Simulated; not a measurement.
## C₁₂N: geometry relaxation (part 1 of 3)

System: C₁₂N (slab, 13 atoms in the cell).
Method: DFT PBE, scalar-relativistic, plane waves, PAW, PAW set soft_1, no spin polarisation.

The structure derives from a Materials Project entry. The input holds or restrains some coordinates. Forces given for the steps count only the free coordinates. Figures and captions count atoms from 1; the log counts them from 0 in places.

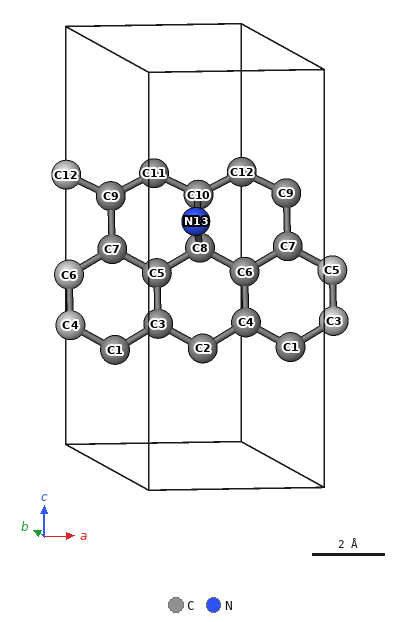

The structure as given in the input (ball-and-stick view of the cell of the calculation, with the vacuum cut short, seen slightly off an axis; neighbours outside the cell are drawn fainter; atoms are numbered from 1 in the order of the input). An atom can appear more than once, as a periodic image.

### The input
```yaml
crystal:
  lattice:
    - [4.9326910638, 0.0, 0.0]
    - [-1.2331727659, 8.7858796652, 0.0]
    - [0.0, 0.0, 20.2907138818]
  atoms:
    - { symbol: C, position: [0.0197005045, 0.0788020181, 0.197134513] }
    - { symbol: C, position: [0.5197005045, 0.0788020181, 0.197134513] }
    - { symbol: C, position: [0.2746256306, 0.0985025226, 0.2311704222] }
    - { symbol: C, position: [0.7746256306, 0.0985025226, 0.2311704222] }
    - { symbol: C, position: [0.2844758829, 0.1379035317, 0.2992422405] }
    - { symbol: C, position: [0.7844758829, 0.1379035317, 0.2992422405] }
    - { symbol: C, position: [0.0392966979, 0.1571967124, 0.3324023561] }
    - { symbol: C, position: [0.5392966979, 0.1571967124, 0.3324023561] }
    - { symbol: C, position: [0.0496769462, 0.1987212371, 0.4035397332] }
    - { symbol: C, position: [0.5496769462, 0.1987212371, 0.4035397332] }
    - { symbol: C, position: [0.3040736101, 0.2163107364, 0.4332382751] }
    - { symbol: C, position: [0.8040736101, 0.2163107364, 0.4332382751] }
    - { symbol: "N", position: [0.4290736101, 0.9663107364, 0.3809415485] }
basis:
  ecutwfc: 420
kpoints:
  mp_grid: { grid: [6, 3, 1] }
hamiltonian:
  xc: pbe
  pseudopotentials: { kind: paw, paw: { folder: soft_1 } }
scf:
  occupations: { method: gaussian, width: 0.1 }
output:
  forces: true
  eigenvalues: true
relax:
  adjacent_minimum: "off"
  f_tol: 0.025
  max_steps: 16
  constraints:
    - { sites: [0, 1, 2, 3, 4, 5, 6, 7, 8, 9, 10, 11] }
    - { sites: [12], fix: xy }
efield:
  axis: 3
  dipole_correction: true
  ramp_width: 0.04
```

Run on 4 threads of Arm Neoverse V1, 24 GiB of memory available, shared host.

Command:
```bash
dft run input.yaml --threads 4 --pin off --max-ram 12288MiB --backend cpu --events-out ev --progress --plain --runs-dir out
```

### Output
```
Engine: dft, aarch64-unknown-linux-gnu
Pseudopotentials: kind: paw
Pseudopotential: C, paw, valence charge 4, recommended cutoff 420 eV (normal), [file]
Pseudopotential: N, paw, valence charge 5, recommended cutoff 420 eV (normal), [file]
Functional definition: PBE
  parameter kappa = 0.804
  parameter beta = 0.06672455060314922
  exchange = pbe_x(kappa = kappa, mu = beta*pi^2/3)
  correlation = pbe_c(beta = beta)
Crystal: 13 atoms, lattice volume = 879.360 Å³
Basis set: ecut = 420 eV, 17169 PW (Γ), exchange–correlation on 72×120×288 points (8 copies of the dense FFT grid, shifted against one another)
Bands: 40, of which v1, the nominal top of the filled ones, is band 27 counted from 1 (26 counted from 0)
Symmetry: 1 space group operations
Space group: P1 (ITA 1), of the structure as read, at distance tolerance 9.6e-5 Å
k-points: 10 of 18 (time reversal used)
Non-local potential: C, projectors of the file, l = 0: 2, l = 1: 2, l = 2: 1
Non-local potential: N, projectors of the file, l = 0: 2, l = 1: 2, l = 2: 1
PAW form: soft (Blöchl's): semilocal exchange-correlation on the pseudo side does not see the compensation charge
PAW one-centre angular grid: C, 110 points (default); XC on 64 Gauss nodes
PAW one-centre angular grid: N, 110 points (default); XC on 64 Gauss nodes
Initial density: superposition of atomic densities (neutral atoms: chi_scale 0, normalization atom)
Initial wavefunctions: pseudopotential atomic-orbital guess
Functional: x = pbe(κ = 0.804, μ = 0.2195149727645171), c = pbe(β = 0.06672455060314922)
SCF iter   1: F=—  HF=-3383.478212 eV  |F-HF|=—  |Δ(HF+E_count)|=         —  Δρ=6.11e-2  dr2=5.71e1  ethr=3.10e-3  p=0.000 e·Å  D=1.03e-7 V/Å  ΔV_dip=-0.00 eV  dr2_dipole=7.99e-1  V_vac-E_F(+/−)=8.29/8.29 eV  ⟨swp⟩=9.5  Hψ=2301  notcnv=0  defer=23
efield: sawtooth ramp at fractional position 0.7952 (placed from the atoms, in the widest stretch of the axis that holds none; the zero of the levels goes with the place), width 0.0400; the density the first Hamiltonian is built on has a dipole p = 0.000 e·Å; the dipole correction subtracts the counter field D = 1.03e-7 V/Å, which shifts the + side's vacuum level by -0.00 eV against the − side's; the planar-averaged density in the ramp window peaks in size at 1.7e-7 e/Å³
preconditioner: auto → LDOS  [insulator: Δε(μ)=0.118 eV  Ē_g=12.798 eV  σ=0.100 eV  W_gap=0.58  n_scr=84 (ndim 8)  ℏωp=8.9 eV  f_vac=0.765  D(μ)=4.83/eV (n_scr^D=16)  ε∞_Penn≈1.5  β→1.0]
SCF iter   2: F=—  HF=-3381.603332 eV  |F-HF|=—  |Δ(HF+E_count)|=    1.87e0  Δρ=6.59e-2  dr2=8.13e1  ethr=3.10e-3  p=-0.034 e·Å  D=-7.02e-3 V/Å  ΔV_dip=0.14 eV  dr2_dipole=3.48e0  V_vac-E_F(+/−)=6.72/6.58 eV  ⟨swp⟩=3.6  Hψ=1058  notcnv=0  defer=65
SCF iter   3: F=—  HF=-3376.351277 eV  |F-HF|=—  |Δ(HF+E_count)|=    5.25e0  Δρ=1.92e-2  dr2=7.32e0  ethr=3.10e-3  p=-0.023 e·Å  D=-4.70e-3 V/Å  ΔV_dip=0.10 eV  dr2_dipole=1.09e0  V_vac-E_F(+/−)=6.87/6.77 eV  ⟨swp⟩=3.1  Hψ=813  notcnv=0  defer=69
SCF iter   4: F=—  HF=-3376.180112 eV  |F-HF|=—  |Δ(HF+E_count)|=   1.71e-1  Δρ=9.40e-3  dr2=1.55e0  ethr=3.10e-3  p=0.013 e·Å  D=2.77e-3 V/Å  ΔV_dip=-0.06 eV  dr2_dipole=1.01e-1  V_vac-E_F(+/−)=6.57/6.63 eV  ⟨swp⟩=2.0  Hψ=576  notcnv=0  defer=74
SCF iter   5: F=—  HF=-3376.146172 eV  |F-HF|=—  |Δ(HF+E_count)|=   3.39e-2  Δρ=9.13e-3  dr2=1.07e0  ethr=2.92e-3  p=0.004 e·Å  D=7.64e-4 V/Å  ΔV_dip=-0.02 eV  dr2_dipole=4.05e-2  V_vac-E_F(+/−)=6.46/6.48 eV  ⟨swp⟩=1.9  Hψ=337  notcnv=0  defer=75
SCF iter   6: F=—  HF=-3376.114382 eV  |F-HF|=—  |Δ(HF+E_count)|=   3.18e-2  Δρ=4.42e-3  dr2=2.74e-1  ethr=2.02e-3  p=0.007 e·Å  D=1.52e-3 V/Å  ΔV_dip=-0.03 eV  dr2_dipole=1.04e-2  V_vac-E_F(+/−)=6.39/6.42 eV  ⟨swp⟩=1.5  Hψ=492  notcnv=0  defer=71
SCF iter   7: F=—  HF=-3376.103187 eV  |F-HF|=—  |Δ(HF+E_count)|=   1.12e-2  Δρ=1.69e-3  dr2=3.39e-2  ethr=5.17e-4  p=0.010 e·Å  D=2.09e-3 V/Å  ΔV_dip=-0.04 eV  dr2_dipole=6.78e-4  V_vac-E_F(+/−)=6.32/6.37 eV  ⟨swp⟩=1.1  Hψ=329  notcnv=0  defer=71
SCF iter   8: F=—  HF=-3376.101206 eV  |F-HF|=—  |Δ(HF+E_count)|=   1.98e-3  Δρ=8.52e-4  dr2=6.40e-3  ethr=6.39e-5  p=0.011 e·Å  D=2.21e-3 V/Å  ΔV_dip=-0.04 eV  dr2_dipole=6.74e-6  V_vac-E_F(+/−)=6.27/6.32 eV  ⟨swp⟩=2.5  Hψ=461  notcnv=0  defer=71
SCF iter   9: F=—  HF=-3376.100735 eV  |F-HF|=—  |Δ(HF+E_count)|=   4.71e-4  Δρ=3.07e-4  dr2=1.28e-3  ethr=1.21e-5  p=0.010 e·Å  D=2.14e-3 V/Å  ΔV_dip=-0.04 eV  dr2_dipole=1.24e-6  V_vac-E_F(+/−)=6.26/6.31 eV  ⟨swp⟩=1.6  Hψ=431  notcnv=0  defer=71
SCF iter  10: F=—  HF=-3376.100721 eV  |F-HF|=—  |Δ(HF+E_count)|=   1.42e-5  Δρ=1.65e-4  dr2=5.29e-4  ethr=2.42e-6  p=0.010 e·Å  D=2.00e-3 V/Å  ΔV_dip=-0.04 eV  dr2_dipole=6.93e-5  V_vac-E_F(+/−)=6.26/6.30 eV  ⟨swp⟩=1.4  Hψ=346  notcnv=0  defer=71
SCF iter  11: F=—  HF=-3376.100741 eV  |F-HF|=—  |Δ(HF+E_count)|=   2.01e-5  Δρ=1.09e-4  dr2=2.27e-4  ethr=9.98e-7  p=0.009 e·Å  D=1.93e-3 V/Å  ΔV_dip=-0.04 eV  dr2_dipole=2.86e-5  V_vac-E_F(+/−)=6.26/6.30 eV  ⟨swp⟩=1.0  Hψ=327  notcnv=0  defer=71
SCF iter  12: F=-3376.100743 eV  HF=-3376.100746 eV  |F-HF|=2.20e-6  |Δ(HF+E_count)|=   4.28e-6  Δρ=3.43e-5  dr2=1.10e-5  ethr=2.95e-8  p=0.009 e·Å  D=1.87e-3 V/Å  ΔV_dip=-0.04 eV  dr2_dipole=3.80e-7  V_vac-E_F(+/−)=6.26/6.30 eV  ⟨swp⟩=27.0  Hψ=3463  notcnv=0
SCF 1 converged in 12 iterations: F = -3376.100743 eV  dr2 = 1.10e-5
  greatest PAW one-centre occupation: 0.854 electrons in one spin orbital (limit 2), on the N atom at site 12 (counted from 0), in its partial waves of l = 0
relax step   1: F+E_penalty+E_count = -3376.10074336 eV  Δ(F+E_penalty+E_count) = +0.000e0 eV  max|allowed force component| = 4.102e-1 eV/Å  Δτ_max = 0.0000 Å  (12 SCF iters, dr2 threshold 1.56e-5 eV, accepted)
Initial density: handed on by an earlier stage of this run
Initial wavefunctions: those handed on with the density
iter 1 solved again at ethr=2.22e-4 eV; its pass at ethr=3.10e-3 eV (dr2=1.18e-1 eV) is discarded
SCF iter   1: F=—  HF=-3376.135495 eV  |F-HF|=—  |Δ(HF+E_count)|=         —  Δρ=3.54e-3  dr2=1.25e-1  ethr=2.22e-4  p=0.009 e·Å  D=1.87e-3 V/Å  ΔV_dip=-0.04 eV  dr2_dipole=5.42e-3  V_vac-E_F(+/−)=6.27/6.31 eV  ⟨swp⟩=1.0  Hψ=1091  notcnv=0  defer=73
efield: sawtooth ramp at fractional position 0.7952 (handed on by an earlier solve), width 0.0400; the density the first Hamiltonian is built on has a dipole p = 0.009 e·Å; the dipole correction subtracts the counter field D = 1.87e-3 V/Å, which shifts the + side's vacuum level by -0.04 eV against the − side's; the planar-averaged density in the ramp window peaks in size at 6.5e-7 e/Å³
preconditioner: auto → LDOS  [metal: Δε(μ)=0.084 eV  Ē_g=11.972 eV  σ=0.100 eV  W_gap=0.39  n_scr=84 (ndim 8)  ℏωp=9.1 eV  f_vac=0.785  D(μ)=12.88/eV (n_scr^D=68)  β→1.0]
SCF iter   2: F=—  HF=-3376.130308 eV  |F-HF|=—  |Δ(HF+E_count)|=   5.19e-3  Δρ=1.11e-3  dr2=7.66e-3  ethr=2.22e-4  p=0.010 e·Å  D=1.96e-3 V/Å  ΔV_dip=-0.04 eV  dr2_dipole=2.04e-4  V_vac-E_F(+/−)=6.26/6.30 eV  ⟨swp⟩=1.1  Hψ=329  notcnv=0  defer=73
SCF iter   3: F=—  HF=-3376.134019 eV  |F-HF|=—  |Δ(HF+E_count)|=   3.71e-3  Δρ=7.35e-4  dr2=6.49e-3  ethr=1.44e-5  p=0.010 e·Å  D=1.97e-3 V/Å  ΔV_dip=-0.04 eV  dr2_dipole=1.88e-4  V_vac-E_F(+/−)=6.26/6.30 eV  ⟨swp⟩=2.0  Hψ=539  notcnv=0  defer=73
SCF iter   4: F=—  HF=-3376.133773 eV  |F-HF|=—  |Δ(HF+E_count)|=   2.46e-4  Δρ=1.57e-4  dr2=2.74e-4  ethr=1.22e-5  p=0.010 e·Å  D=2.09e-3 V/Å  ΔV_dip=-0.04 eV  dr2_dipole=8.48e-6  V_vac-E_F(+/−)=6.26/6.30 eV  ⟨swp⟩=1.0  Hψ=331  notcnv=0  defer=73
SCF iter   5: F=—  HF=-3376.134035 eV  |F-HF|=—  |Δ(HF+E_count)|=   2.62e-4  Δρ=8.89e-5  dr2=8.40e-5  ethr=5.16e-7  p=0.011 e·Å  D=2.22e-3 V/Å  ΔV_dip=-0.05 eV  dr2_dipole=6.82e-6  V_vac-E_F(+/−)=6.26/6.30 eV  ⟨swp⟩=2.0  Hψ=438  notcnv=0  defer=73
SCF iter   6: F=—  HF=-3376.134047 eV  |F-HF|=—  |Δ(HF+E_count)|=   1.19e-5  Δρ=4.81e-5  dr2=4.04e-5  ethr=1.58e-7  p=0.011 e·Å  D=2.27e-3 V/Å  ΔV_dip=-0.05 eV  dr2_dipole=4.81e-6  V_vac-E_F(+/−)=6.26/6.31 eV  ⟨swp⟩=1.0  Hψ=327  notcnv=0  defer=73
SCF iter   7: F=-3376.134054 eV  HF=-3376.134050 eV  |F-HF|=3.79e-6  |Δ(HF+E_count)|=   3.46e-6  Δρ=3.02e-5  dr2=8.71e-6  ethr=1.98e-8  p=0.011 e·Å  D=2.30e-3 V/Å  ΔV_dip=-0.05 eV  dr2_dipole=2.76e-7  V_vac-E_F(+/−)=6.26/6.31 eV  ⟨swp⟩=14.2  Hψ=2284  notcnv=0
SCF 2 converged in 7 iterations: F = -3376.134054 eV  dr2 = 8.71e-6
relax step   2: F+E_penalty+E_count = -3376.13405415 eV  Δ(F+E_penalty+E_count) = -3.331e-2 eV  max|allowed force component| = 4.121e-1 eV/Å  Δτ_max = 0.0818 Å  (7 SCF iters, dr2 threshold 1.05e-5 eV, accepted)
SCF iter   1: F=—  HF=-3376.271102 eV  |F-HF|=—  |Δ(HF+E_count)|=         —  Δρ=1.19e-2  dr2=2.03e0  ethr=3.10e-3  p=0.011 e·Å  D=2.30e-3 V/Å  ΔV_dip=-0.05 eV  dr2_dipole=6.66e-2  V_vac-E_F(+/−)=6.30/6.35 eV  ⟨swp⟩=3.0  Hψ=1002  notcnv=0  defer=57
efield: sawtooth ramp at fractional position 0.7952 (handed on by an earlier solve), width 0.0400; the density the first Hamiltonian is built on has a dipole p = 0.011 e·Å; the dipole correction subtracts the counter field D = 2.30e-3 V/Å, which shifts the + side's vacuum level by -0.05 eV against the − side's; the planar-averaged density in the ramp window peaks in size at 1.1e-7 e/Å³
preconditioner: auto → LDOS  [metal: Δε(μ)=0.070 eV  Ē_g=12.021 eV  σ=0.100 eV  W_gap=0.37  n_scr=84 (ndim 8)  ℏωp=9.1 eV  f_vac=0.785  D(μ)=13.89/eV (n_scr^D=76)  β→1.0]
SCF iter   2: F=—  HF=-3376.192232 eV  |F-HF|=—  |Δ(HF+E_count)|=   7.89e-2  Δρ=5.50e-3  dr2=1.33e-1  ethr=3.10e-3  p=0.016 e·Å  D=3.34e-3 V/Å  ΔV_dip=-0.07 eV  dr2_dipole=1.19e-3  V_vac-E_F(+/−)=6.24/6.30 eV  ⟨swp⟩=1.1  Hψ=482  notcnv=0  defer=73
SCF iter   3: F=—  HF=-3376.229235 eV  |F-HF|=—  |Δ(HF+E_count)|=   3.70e-2  Δρ=3.65e-3  dr2=1.52e-1  ethr=2.51e-4  p=0.016 e·Å  D=3.32e-3 V/Å  ΔV_dip=-0.07 eV  dr2_dipole=8.79e-3  V_vac-E_F(+/−)=6.25/6.32 eV  ⟨swp⟩=2.1  Hψ=521  notcnv=0  defer=73
SCF iter   4: F=—  HF=-3376.228191 eV  |F-HF|=—  |Δ(HF+E_count)|=   1.04e-3  Δρ=8.94e-4  dr2=5.42e-3  ethr=2.51e-4  p=0.017 e·Å  D=3.43e-3 V/Å  ΔV_dip=-0.07 eV  dr2_dipole=1.23e-4  V_vac-E_F(+/−)=6.24/6.31 eV  ⟨swp⟩=1.1  Hψ=328  notcnv=0  defer=73
SCF iter   5: F=—  HF=-3376.229184 eV  |F-HF|=—  |Δ(HF+E_count)|=   9.93e-4  Δρ=2.75e-4  dr2=4.81e-4  ethr=1.02e-5  p=0.018 e·Å  D=3.66e-3 V/Å  ΔV_dip=-0.07 eV  dr2_dipole=3.45e-5  V_vac-E_F(+/−)=6.23/6.31 eV  ⟨swp⟩=1.2  Hψ=347  notcnv=0  defer=73
SCF iter   6: F=—  HF=-3376.229811 eV  |F-HF|=—  |Δ(HF+E_count)|=   6.27e-4  Δρ=9.73e-5  dr2=1.50e-4  ethr=9.07e-7  p=0.018 e·Å  D=3.77e-3 V/Å  ΔV_dip=-0.08 eV  dr2_dipole=2.04e-5  V_vac-E_F(+/−)=6.23/6.31 eV  ⟨swp⟩=1.7  Hψ=372  notcnv=0  defer=73
SCF iter   7: F=—  HF=-3376.229820 eV  |F-HF|=—  |Δ(HF+E_count)|=   8.81e-6  Δρ=3.93e-5  dr2=2.52e-5  ethr=2.84e-7  p=0.019 e·Å  D=3.84e-3 V/Å  ΔV_dip=-0.08 eV  dr2_dipole=3.44e-6  V_vac-E_F(+/−)=6.23/6.31 eV  ⟨swp⟩=1.0  Hψ=327  notcnv=0  defer=73
SCF iter   8: F=-3376.229845 eV  HF=-3376.229845 eV  |F-HF|=4.37e-7  |Δ(HF+E_count)|=   2.56e-5  Δρ=1.69e-5  dr2=4.28e-6  ethr=2.00e-8  p=0.019 e·Å  D=3.89e-3 V/Å  ΔV_dip=-0.08 eV  dr2_dipole=4.09e-7  V_vac-E_F(+/−)=6.23/6.31 eV  ⟨swp⟩=15.5  Hψ=2317  notcnv=0
SCF 3 converged in 8 iterations: F = -3376.229845 eV  dr2 = 4.28e-6
  greatest PAW one-centre occupation: 0.853 electrons in one spin orbital (limit 2), on the N atom at site 12 (counted from 0), in its partial waves of l = 0
relax step   3: F+E_penalty+E_count = -3376.22984470 eV  Δ(F+E_penalty+E_count) = -9.579e-2 eV  max|allowed force component| = 6.183e-1 eV/Å  Δτ_max = 0.1950 Å  (8 SCF iters, dr2 threshold 1.06e-5 eV, accepted)
```

The PBE relaxation behind this (13 atoms in its input) needed 81 s (wall time) on 4 threads of Arm Neoverse V1. The machine was shared with other jobs. The program was a development build.
